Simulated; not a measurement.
# TiAl: a line through an energy map

One line of a two-coordinate grid on TiAl (P4/mmm, No. 123; 2 atoms in the cell): lattice constant c is varied, at lattice constant a (and b) = 2.725 Å.

Method: DFT PBEsol, scalar-relativistic, plane waves, PAW.

39 further runs of the same task are left out: 39 set aside as unsound or not needed.

## 1. The system as given

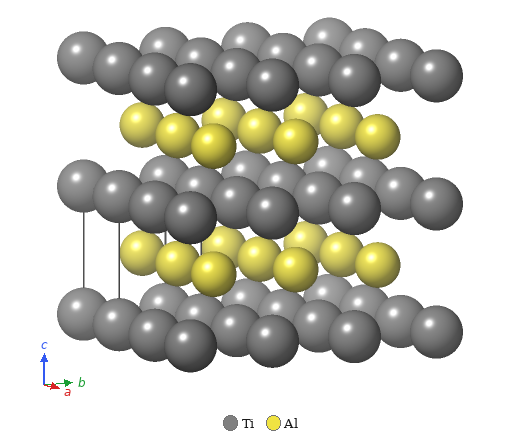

Start, viewed slightly off an axis; titanium grey, aluminium yellow. 3×3×2 cells are drawn. Atoms on the faces are drawn again on the opposite ones.

Coordinates:

```cif
data_structure
_symmetry_space_group_name_H-M 'P 1'
_symmetry_Int_Tables_number 1
_cell_length_a 2.7950
_cell_length_b 2.7950
_cell_length_c 4.0387
_cell_angle_alpha 90.000
_cell_angle_beta 90.000
_cell_angle_gamma 90.000
_cell_volume 31.55
loop_
_atom_site_label
_atom_site_type_symbol
_atom_site_fract_x
_atom_site_fract_y
_atom_site_fract_z
_atom_site_occupancy
Ti1 Ti 0.00000 0.00000 0.00000 1
Al1 Al 0.50000 0.50000 0.50000 1
```

This cell was relaxed beforehand with the same method: volume 15.78 Å³/atom, gap on the mesh none (metal).

## 2. Plan of the line

The energy is mapped over the lattice constants a and c of the conventional cell.

- lattice constant a (and b): 9 values from 2.655 to 2.935 Å
- lattice constant c: 9 values from 3.837 to 4.241 Å

Nothing else is relaxed (symmetry fixes all fractional coordinates). Energies count from the relaxed crystal. Points are written as (first, second).

## 3. Grid point (2.725 Å, 3.837 Å)

Contents of input.yaml:

```yaml
crystal:
  lattice:
    - [2.7251, 0.0, 0.0]
    - [0.0, 2.7251, 0.0]
    - [0.0, 0.0, 3.8368]
  atoms:
    - { symbol: Ti, position: [0.0, 0.0, 0.0] }
    - { symbol: Al, position: [0.5, 0.5, 0.5] }
basis:
  ecutwfc: 520.0
kpoints:
  mp_grid: { grid: [16, 16, 12] }
hamiltonian:
  xc: pbesol
scf:
  occupations: { method: gaussian, width: 0.15 }
output:
  forces: true
  stress: true
  eigenvalues: true
```

Command:

```console
> dft run input.yaml --threads 1 --pin off --max-ram 2048MiB --backend cpu --events-out ev --progress --plain --runs-dir out
```

Output, cut to the lines that bear on the results:

```text
Warning: RAYON_NUM_THREADS=1 ignored (pool sized by the plan → 1); use --threads N
[...]
Pseudopotentials: kind: paw
Pseudopotential: Ti, paw, valence charge 12, recommended cutoff 420 eV (normal), Ti.paw
Pseudopotential: Al, paw, valence charge 3, recommended cutoff 420 eV (normal), Al.paw
Functional definition: PBEsol
[...]
Crystal: 2 atoms, lattice volume = 28.493 Å³
Basis set: ecut = 520 eV, 767 PW (Γ), exchange–correlation on 48×48×60 points (8 copies of the dense FFT grid, shifted against one another)
Bands: 12, of which v1, the nominal top of the filled ones, is band 8 counted from 1 (7 counted from 0)
Symmetry: 16 space group operations
Space group: P4/mmm (ITA 123), of the structure as read, at distance tolerance 3.1e-5 Å
k-points: 315 of 3072
[...]
SCF iter   1: F=—  HF=-2999.146352 eV  |F-HF|=—  |Δ(HF+E_count)|=         —  Δρ=4.49e-3  dr2=7.60e-3  ethr=1.77e-3  ⟨swp⟩=4.9  Hψ=18825  notcnv=0
[...]
SCF iter   6: F=-2999.143753 eV  HF=-2999.143753 eV  |F-HF|=1.47e-10  |Δ(HF+E_count)|=   2.17e-8  Δρ=2.04e-6  dr2=4.65e-10  ethr=3.75e-10  ⟨swp⟩=2.4  Hψ=12700  notcnv=0
[...]
SCF converged after 6 iterations
Free energy (F): -2999.143753 eV
[...]
E sigma→0 (E₀):  -2999.134270 eV
Entropy (-TS):   -0.018967 eV (-9.483 meV/atom)
Fermi energy:    12.669736 eV
[...]
--- Forces (eV/Å), atoms counted from 1 ---
  atom   1  Ti    -0.00000000     0.00000000     0.00000000
  atom   2  Al     0.00000000    -0.00000000     0.00000000
[...]
--- Stress (GPa, compression-positive) ---
       14.298673       0.000000       0.000000
        0.000000      14.298673       0.000000
        0.000000       0.000000      16.019026
  P = ⅓ Tr σ = 14.8721 GPa (148.721 kbar)
--- Band table (eV; the first three rows and the last of 315) ---
  k-point 0: bands = ["-43.4072", "-19.9373", "-19.4034", "-19.4034", "3.0755", "10.5630", "11.6245", "12.7748", "15.1277", "15.1277", "16.4318", "20.1652"]
[...]
```

Wall time 3.6 s (1 thread of Intel Xeon 6975P-C (Granite Rapids), shared host); peak memory 0.48 GiB.

Energy on the map's scale: 67 meV/atom.

## 4. Point (2.725 Å, 3.887 Å)

input.yaml, as its differences from that of step 3:

```diff
@@ -4,3 +4,3 @@
     - [0.0, 2.7251, 0.0]
-    - [0.0, 0.0, 3.8368]
+    - [0.0, 0.0, 3.8873]
   atoms:
```

Command:

```console
> dft run input.yaml --threads 1 --pin off --max-ram 2048MiB --backend cpu --events-out ev --progress --plain --runs-dir out
```

Output, cut to the lines that bear on the results:

```text
[...]
SCF converged after 6 iterations
Free energy (F): -2999.178089 eV
[...]
E sigma→0 (E₀):  -2999.168521 eV
Entropy (-TS):   -0.019137 eV (-9.568 meV/atom)
Fermi energy:    12.473617 eV
[...]
--- Forces (eV/Å), atoms counted from 1 ---
  atom   1  Ti    -0.00000000     0.00000000     0.00000000
  atom   2  Al     0.00000000     0.00000000     0.00000000
[...]
--- Stress (GPa, compression-positive) ---
       12.380587       0.000000       0.000000
        0.000000      12.380587       0.000000
        0.000000       0.000000      13.311428
  P = ⅓ Tr σ = 12.6909 GPa (126.909 kbar)
--- Band table (eV; the first three rows and the last of 315) ---
  k-point 0: bands = ["-43.6294", "-20.1560", "-19.6219", "-19.6219", "2.9338", "10.3743", "11.4571", "12.4083", "14.9298", "14.9298", "16.2303", "19.7087"]
[...]
```

Wall time 4.7 s (1 thread of Intel Xeon 6975P-C (Granite Rapids), shared host); peak memory 0.48 GiB.

On the map this point reads 50 meV/atom.

## 5. The run at (2.725 Å, 3.938 Å)

input.yaml, as its differences from that of step 4:

```diff
@@ -4,3 +4,3 @@
     - [0.0, 2.7251, 0.0]
-    - [0.0, 0.0, 3.8873]
+    - [0.0, 0.0, 3.9377]
   atoms:
@@ -20 +20,5 @@
   eigenvalues: true
+  write_density: true
+  write_potential: true
+  elf: true
+  volumetric_format: npy
```

Command:

```console
> dft run input.yaml --threads 1 --pin off --max-ram 2048MiB --backend cpu --events-out ev --progress --plain --runs-dir out
```

Output, cut to the lines that bear on the results:

```text
[...]
SCF converged after 6 iterations
Free energy (F): -2999.205944 eV
[...]
E sigma→0 (E₀):  -2999.196308 eV
Entropy (-TS):   -0.019272 eV (-9.636 meV/atom)
Fermi energy:    12.287174 eV
[...]
--- Forces (eV/Å), atoms counted from 1 ---
  atom   1  Ti    -0.00000000    -0.00000000     0.00000000
  atom   2  Al     0.00000000     0.00000000     0.00000000
[...]
--- Stress (GPa, compression-positive) ---
       10.638933       0.000000       0.000000
        0.000000      10.638933       0.000000
        0.000000       0.000000      10.525087
  P = ⅓ Tr σ = 10.6010 GPa (106.010 kbar)
--- Band table (eV; the first three rows and the last of 315) ---
  k-point 0: bands = ["-43.8420", "-20.3650", "-19.8313", "-19.8313", "2.7959", "10.1900", "11.2945", "12.0559", "14.7407", "14.7407", "16.0362", "19.2634"]
[...]
```

Run time: 4.8 s. Hardware: 1 thread of Intel Xeon 6975P-C (Granite Rapids), shared host; peak memory 0.45 GiB.

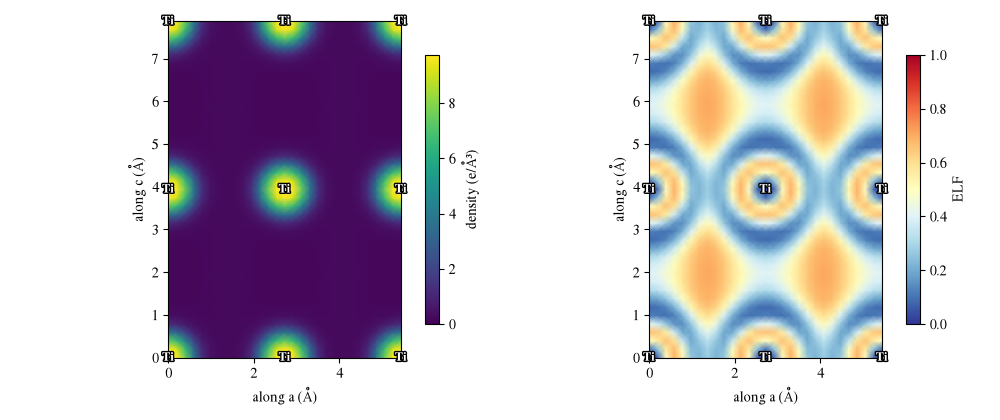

Density (left) and ELF (right) in a lattice plane of the grid's cell (edges 2.73 and 3.94 Å, at 0.000 of the third edge), which holds Ti. Only atoms in the plane are labelled. Both are smooth fields of the valence electrons: close to the nuclei they are not physical.

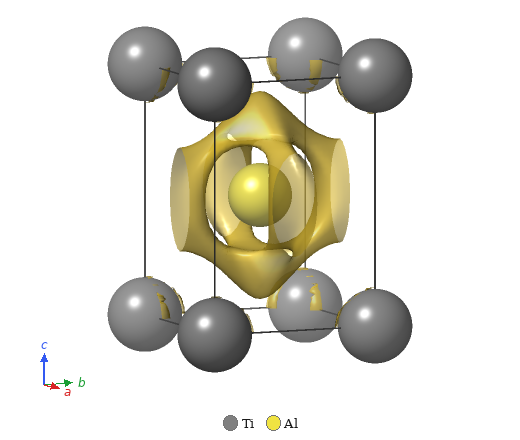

Surface of ELF = 0.65, drawn in one cell.

The highest ELF values outside the cores: 0.77 beside Al, off the lines to its neighbours, 1.2 Å from Al; 0.71 on the Al–Al line, 1.4 Å from Al.

That is 36 meV/atom from the zero.

## 6. The run at (2.725 Å, 3.988 Å)

input.yaml, as its differences from that of step 5:

```diff
@@ -4,3 +4,3 @@
     - [0.0, 2.7251, 0.0]
-    - [0.0, 0.0, 3.9377]
+    - [0.0, 0.0, 3.9882]
   atoms:
@@ -20,5 +20 @@
   eigenvalues: true
-  write_density: true
-  write_potential: true
-  elf: true
-  volumetric_format: npy
```

Command:

```console
> dft run input.yaml --threads 1 --pin off --max-ram 2048MiB --backend cpu --events-out ev --progress --plain --runs-dir out
```

Output, cut to the lines that bear on the results:

```text
Warning: RAYON_NUM_THREADS=1 ignored (pool sized by the plan → 1); use --threads N
[...]
[... 4 set-up lines as earlier in the session ...]
[...]
Crystal: 2 atoms, lattice volume = 29.617 Å³
Basis set: ecut = 520 eV, 799 PW (Γ), exchange–correlation on 48×48×60 points (8 copies of the dense FFT grid, shifted against one another)
Bands: 12, of which v1, the nominal top of the filled ones, is band 8 counted from 1 (7 counted from 0)
[... 2 set-up lines as earlier in the session ...]
k-points: 315 of 3072
[...]
SCF iter   1: F=—  HF=-2999.229605 eV  |F-HF|=—  |Δ(HF+E_count)|=         —  Δρ=4.85e-3  dr2=6.60e-3  ethr=1.77e-3  ⟨swp⟩=4.9  Hψ=18815  notcnv=0
[...]
SCF iter   6: F=-2999.227307 eV  HF=-2999.227307 eV  |F-HF|=6.46e-11  |Δ(HF+E_count)|=   1.87e-8  Δρ=2.01e-6  dr2=5.44e-10  ethr=5.39e-10  ⟨swp⟩=2.4  Hψ=12484  notcnv=0
[...]
SCF converged after 6 iterations
Free energy (F): -2999.227307 eV
[...]
E sigma→0 (E₀):  -2999.217519 eV
Entropy (-TS):   -0.019575 eV (-9.788 meV/atom)
Fermi energy:    12.108110 eV
[...]
--- Forces (eV/Å), atoms counted from 1 ---
  atom   1  Ti    -0.00000000    -0.00000000     0.00000000
  atom   2  Al     0.00000000     0.00000000     0.00000000
[...]
--- Stress (GPa, compression-positive) ---
        9.040641       0.000000       0.000000
        0.000000       9.040641       0.000000
        0.000000       0.000000       7.737488
  P = ⅓ Tr σ = 8.6063 GPa (86.063 kbar)
--- Band table (eV; the first three rows and the last of 315) ---
  k-point 0: bands = ["-44.0471", "-20.5664", "-20.0335", "-20.0335", "2.6612", "10.0089", "11.1353", "11.7159", "14.5587", "14.5587", "15.8479", "18.8275"]
[...]
```

It took 3.6 s on 1 thread of Intel Xeon 6975P-C (Granite Rapids), shared host; peak memory 0.49 GiB.

That is 25 meV/atom from the zero.

## 7. The run at (2.725 Å, 4.039 Å)

input.yaml, as its differences from that of step 6:

```diff
@@ -4,3 +4,3 @@
     - [0.0, 2.7251, 0.0]
-    - [0.0, 0.0, 3.9882]
+    - [0.0, 0.0, 4.0387033694]
   atoms:
```

Command:

```console
> dft run input.yaml --threads 1 --pin off --max-ram 2048MiB --backend cpu --events-out ev --progress --plain --runs-dir out
```

Output, cut to the lines that bear on the results:

```text
[...]
SCF converged after 6 iterations
Free energy (F): -2999.242222 eV
[...]
E sigma→0 (E₀):  -2999.232247 eV
Entropy (-TS):   -0.019949 eV (-9.975 meV/atom)
Fermi energy:    11.935253 eV
[...]
--- Forces (eV/Å), atoms counted from 1 ---
  atom   1  Ti    -0.00000000     0.00000000     0.00000000
  atom   2  Al    -0.00000000    -0.00000000     0.00000000
[...]
--- Stress (GPa, compression-positive) ---
        7.566805       0.000000       0.000000
        0.000000       7.566805       0.000000
        0.000000       0.000000       5.021038
  P = ⅓ Tr σ = 6.7182 GPa (67.182 kbar)
--- Band table (eV; the first three rows and the last of 315) ---
  k-point 0: bands = ["-44.2455", "-20.7610", "-20.2294", "-20.2294", "2.5299", "9.8306", "10.9792", "11.3885", "14.3829", "14.3829", "15.6646", "18.4014"]
[...]
```

Run time: 3.6 s. Hardware: 1 thread of Intel Xeon 6975P-C (Granite Rapids), shared host; peak memory 0.48 GiB.

On the map this point reads 18 meV/atom.

## 8. Point (2.725 Å, 4.089 Å)

input.yaml, as its differences from that of step 7:

```diff
@@ -4,3 +4,3 @@
     - [0.0, 2.7251, 0.0]
-    - [0.0, 0.0, 4.0387033694]
+    - [0.0, 0.0, 4.0892]
   atoms:
```

Command:

```console
> dft run input.yaml --threads 1 --pin off --max-ram 2048MiB --backend cpu --events-out ev --progress --plain --runs-dir out
```

Output, cut to the lines that bear on the results:

```text
[...]
SCF converged after 6 iterations
Free energy (F): -2999.250903 eV
[...]
E sigma→0 (E₀):  -2999.240720 eV
Entropy (-TS):   -0.020367 eV (-10.183 meV/atom)
Fermi energy:    11.767481 eV
[...]
--- Forces (eV/Å), atoms counted from 1 ---
  atom   1  Ti     0.00000000    -0.00000000     0.00000000
  atom   2  Al     0.00000000    -0.00000000     0.00000000
[...]
--- Stress (GPa, compression-positive) ---
        6.197438       0.000000       0.000000
        0.000000       6.197438       0.000000
        0.000000       0.000000       2.420031
  P = ⅓ Tr σ = 4.9383 GPa (49.383 kbar)
--- Band table (eV; the first three rows and the last of 315) ---
  k-point 0: bands = ["-44.4382", "-20.9494", "-20.4200", "-20.4200", "2.4021", "9.6549", "10.8257", "11.0733", "14.2127", "14.2127", "15.4857", "17.9854"]
[...]
```

Run time: 3.8 s. Hardware: 1 thread of Intel Xeon 6975P-C (Granite Rapids), shared host; peak memory 0.49 GiB.

On the map this point reads 13 meV/atom.

## 9. Changing settings: dispersion d4, lower_state_search off, accuracy low, ecutwfc left out

input.yaml, as its differences from that of step 8:

```diff
@@ -8,4 +8,2 @@
     - { symbol: Al, position: [0.5, 0.5, 0.5] }
-basis:
-  ecutwfc: 520.0
 kpoints:
@@ -14,7 +12,10 @@
   xc: pbesol
+  dispersion: d4
 scf:
   occupations: { method: gaussian, width: 0.15 }
+  lower_state_search: "off"
 output:
   forces: true
+  eigenvalues: true
   stress: true
-  eigenvalues: true
+accuracy: low
```

Command:

```console
> dft run input.yaml --threads 1 --pin off --max-ram 2048MiB --backend cpu --events-out ev --progress --plain --runs-dir out
```

Output, cut to the lines that bear on the results:

```text
Warning: RAYON_NUM_THREADS=1 ignored (pool sized by the plan → 1); use --threads N
[...]
[... 4 set-up lines as earlier in the session ...]
[...]
Crystal: 2 atoms, lattice volume = 30.367 Å³
Basis set: ecut = 420 eV, 601 PW (Γ), exchange–correlation on 40×40×60 points (8 copies of the dense FFT grid, shifted against one another)
Bands: 12, of which v1, the nominal top of the filled ones, is band 8 counted from 1 (7 counted from 0)
[... 2 set-up lines as earlier in the session ...]
k-points: 315 of 3072
[...]
SCF iter   1: F=—  HF=-2999.603246 eV  |F-HF|=—  |Δ(HF+E_count)|=         —  Δρ=5.06e-3  dr2=6.20e-3  ethr=1.77e-3  ⟨swp⟩=4.9  Hψ=18809  notcnv=0
[...]
SCF iter   6: F=-2999.601100 eV  HF=-2999.601100 eV  |F-HF|=2.17e-10  |Δ(HF+E_count)|=   6.97e-9  Δρ=2.22e-6  dr2=8.53e-10  ethr=6.67e-10  ⟨swp⟩=4.1  Hψ=10920  notcnv=0
[...]
SCF converged after 6 iterations
Free energy (F): -2999.601100 eV
[...]
E sigma→0 (E₀):  -2999.590917 eV
Entropy (-TS):   -0.020366 eV (-10.183 meV/atom)
Fermi energy:    11.767680 eV
[...]
--- Forces (eV/Å), atoms counted from 1 ---
  atom   1  Ti    -0.00000000     0.00000000     0.00000000
  atom   2  Al     0.00000000    -0.00000000     0.00000000
[...]
--- Stress (GPa, compression-positive) ---
        4.450711       0.000000       0.000000
        0.000000       4.450711       0.000000
        0.000000       0.000000       0.575469
  P = ⅓ Tr σ = 3.1590 GPa (31.590 kbar)
--- Band table (eV; the first three rows and the last of 315) ---
  k-point 0: bands = ["-44.4376", "-20.9491", "-20.4196", "-20.4196", "2.4022", "9.6550", "10.8258", "11.0738", "14.2130", "14.2130", "15.4862", "17.9859"]
[...]
```

Run time: 2.9 s. Hardware: 1 thread of Intel Xeon 6975P-C (Granite Rapids), shared host; peak memory 0.45 GiB.

```tsv
run	ending	energy change	pressure (GPa)	gap (eV)	force (eV/Å)	cycles	time
step 8	converged	0	4.9	0.00	0.00	6	3.8 s
variant	converged	-175.1 meV/atom (offset of the dispersion model)	3.2	0.00	0.00	6	2.9 s
```

Changing the dispersion term, search for lower states, accuracy level and cutoff moves the energy by -175.1 meV/atom, and the pressure goes from 4.9 to 3.2 GPa.

## 10. Grid point (2.725 Å, 4.140 Å)

input.yaml, as its differences from that of step 8:

```diff
@@ -4,3 +4,3 @@
     - [0.0, 2.7251, 0.0]
-    - [0.0, 0.0, 4.0892]
+    - [0.0, 0.0, 4.1397]
   atoms:
```

Command:

```console
> dft run input.yaml --threads 1 --pin off --max-ram 2048MiB --backend cpu --events-out ev --progress --plain --runs-dir out
```

Output, cut to the lines that bear on the results:

```text
Warning: RAYON_NUM_THREADS=1 ignored (pool sized by the plan → 1); use --threads N
[...]
[... 4 set-up lines as earlier in the session ...]
[...]
Crystal: 2 atoms, lattice volume = 30.742 Å³
Basis set: ecut = 520 eV, 831 PW (Γ), exchange–correlation on 48×48×64 points (8 copies of the dense FFT grid, shifted against one another)
Bands: 12, of which v1, the nominal top of the filled ones, is band 8 counted from 1 (7 counted from 0)
[... 2 set-up lines as earlier in the session ...]
k-points: 315 of 3072
[...]
SCF iter   1: F=—  HF=-2999.255670 eV  |F-HF|=—  |Δ(HF+E_count)|=         —  Δρ=5.16e-3  dr2=5.94e-3  ethr=1.77e-3  ⟨swp⟩=4.9  Hψ=18822  notcnv=0
[...]
SCF iter   6: F=-2999.253653 eV  HF=-2999.253653 eV  |F-HF|=3.59e-10  |Δ(HF+E_count)|=   2.03e-9  Δρ=2.50e-6  dr2=1.36e-9  ethr=6.67e-10  ⟨swp⟩=4.2  Hψ=11021  notcnv=0
[...]
SCF converged after 6 iterations
Free energy (F): -2999.253653 eV
[...]
E sigma→0 (E₀):  -2999.243328 eV
Entropy (-TS):   -0.020651 eV (-10.326 meV/atom)
Fermi energy:    11.604317 eV
[...]
--- Forces (eV/Å), atoms counted from 1 ---
  atom   1  Ti    -0.00000000     0.00000000     0.00000000
  atom   2  Al     0.00000000     0.00000000     0.00000000
[...]
--- Stress (GPa, compression-positive) ---
        4.923112       0.000000       0.000000
        0.000000       4.923112       0.000000
        0.000000       0.000000      -0.049686
  P = ⅓ Tr σ = 3.2655 GPa (32.655 kbar)
--- Band table (eV; the first three rows and the last of 315) ---
  k-point 0: bands = ["-44.6257", "-21.1326", "-20.6058", "-20.6058", "2.2774", "9.4814", "10.6745", "10.7697", "14.0474", "14.0474", "15.3106", "17.5790"]
[...]
```

It took 3.8 s on 1 thread of Intel Xeon 6975P-C (Granite Rapids), shared host; peak memory 0.49 GiB.

On the map this point reads 12 meV/atom.

## 11. The run at (2.725 Å, 4.241 Å)

input.yaml, as its differences from that of step 10:

```diff
@@ -4,3 +4,3 @@
     - [0.0, 2.7251, 0.0]
-    - [0.0, 0.0, 4.1397]
+    - [0.0, 0.0, 4.2406]
   atoms:
```

Command:

```console
> dft run input.yaml --threads 1 --pin off --max-ram 2048MiB --backend cpu --events-out ev --progress --plain --runs-dir out
```

Output, cut to the lines that bear on the results:

```text
[...]
SCF converged after 6 iterations
Free energy (F): -2999.242549 eV
[...]
E sigma→0 (E₀):  -2999.231797 eV
Entropy (-TS):   -0.021505 eV (-10.752 meV/atom)
Fermi energy:    11.292568 eV
[...]
--- Forces (eV/Å), atoms counted from 1 ---
  atom   1  Ti     0.00000000     0.00000000     0.00000000
  atom   2  Al     0.00000000     0.00000000     0.00000000
[...]
--- Stress (GPa, compression-positive) ---
        2.657400       0.000000       0.000000
        0.000000       2.657400       0.000000
        0.000000       0.000000      -4.605166
  P = ⅓ Tr σ = 0.2365 GPa (2.365 kbar)
--- Band table (eV; the first three rows and the last of 315) ---
  k-point 0: bands = ["-44.9856", "-21.4840", "-20.9626", "-20.9626", "2.0373", "9.1414", "10.1958", "10.3802", "13.7307", "13.7307", "14.9728", "16.7963"]
[...]
```

It took 3.6 s on 1 thread of Intel Xeon 6975P-C (Granite Rapids), shared host; peak memory 0.49 GiB.

Energy on the map's scale: 18 meV/atom.

## 12. Results

| lattice constant c (Å) | step | energy (meV/atom) | slope (meV/atom per Å) | pressure (GPa) |
| --- | --- | --- | --- | --- |
| 3.837 | 3 | 67 | −371 | 14.9 |
| 3.887 | 4 | 50 | −308 | 12.7 |
| 3.938 | 5 | 36 | −244 | 10.6 |
| 3.988 | 6 | 25 | −179 | 8.6 |
| 4.039 | 7 | 18 | −116 | 6.7 |
| 4.089 | 8 | 13 | −56 | 4.9 |
| 4.140 | 10 | 12 | 1 | 3.3 |
| 4.190 | – | 14 | 56 | 1.7 |
| 4.241 | 11 | 18 | 107 | 0.2 |

Energies count from the relaxed crystal. Rows without a step come from runs not printed here or follow by symmetry. Slopes come from the forces (and the stress, where the cell changes), not from differences of energies.

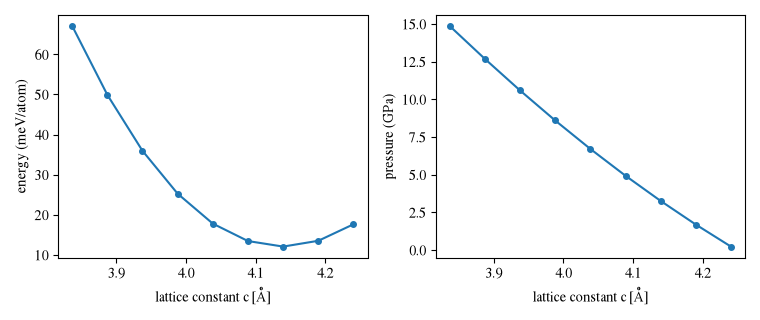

Energy and pressure along the line.

```tsv
run	outcome
step 9, run with dispersion d4, lower_state_search off, accuracy low, ecutwfc left out (against step 8)	-175.1 meV/atom; the pressure goes from 4.9 to 3.2 GPa
```

**Reading.** The lowest point of the line is at 4.140 Å, 12 meV/atom from the zero. A fit to energies and slopes at the lowest point and its two neighbours puts the minimum at 4.1387 Å, with a curvature of about 1100 meV/atom per Å². The highest point computed, at 3.837 Å, lies 55 meV/atom above the lowest. This is one cut through a surface in two coordinates; the map's lowest point lies off it.
